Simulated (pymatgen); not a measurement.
# Reading strain from powder lines: NaVS₂

NaVS₂ in the trigonal space group P3̄m1; a = 3.549 Å and c = 6.688 Å (computed by DFT). Kinematic patterns for Cu Kα₁ radiation (1.5406 Å), computed for this cell and for copies with all axes scaled by −1.0 % and +2.0 %.

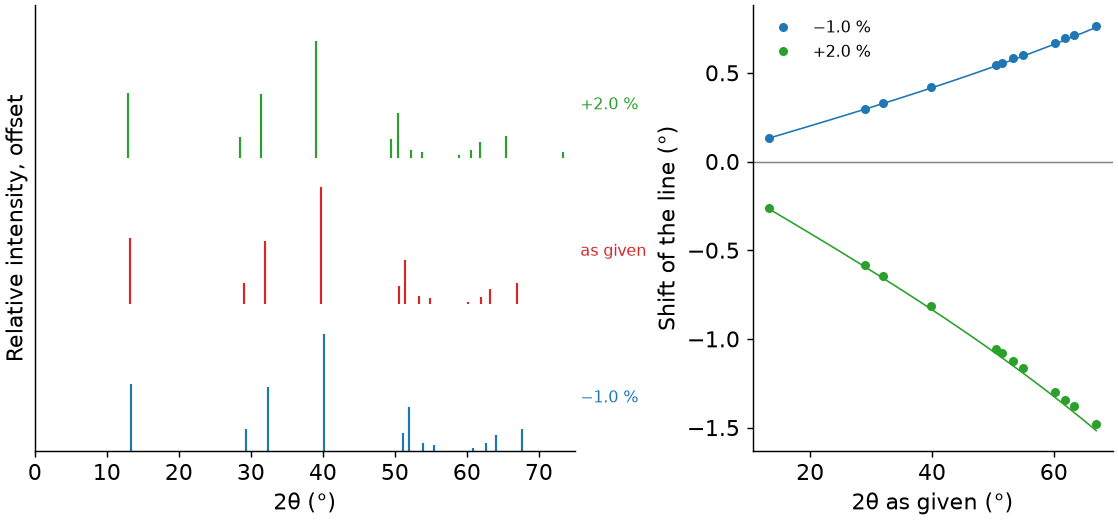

When every axis grows by 2.0 %, (001) at 13.23° moves by −0.26° and (202) at 66.95° by −1.48°. Differentiating Bragg's law gives Δ(2θ) = −2 tan θ · Δd/d (the curves on the right), so the same strain shifts lines at high angles most. That's why lattice constants are best taken from them. The structure is taken as given: this run doesn't tell whether it is the form that the compound takes at room conditions.

Run times and hardware (pymatgen, X-ray powder pattern, NaVS2): 3 runs, 1.4 s each, on 1 thread of Arm Neoverse V1, shared host.
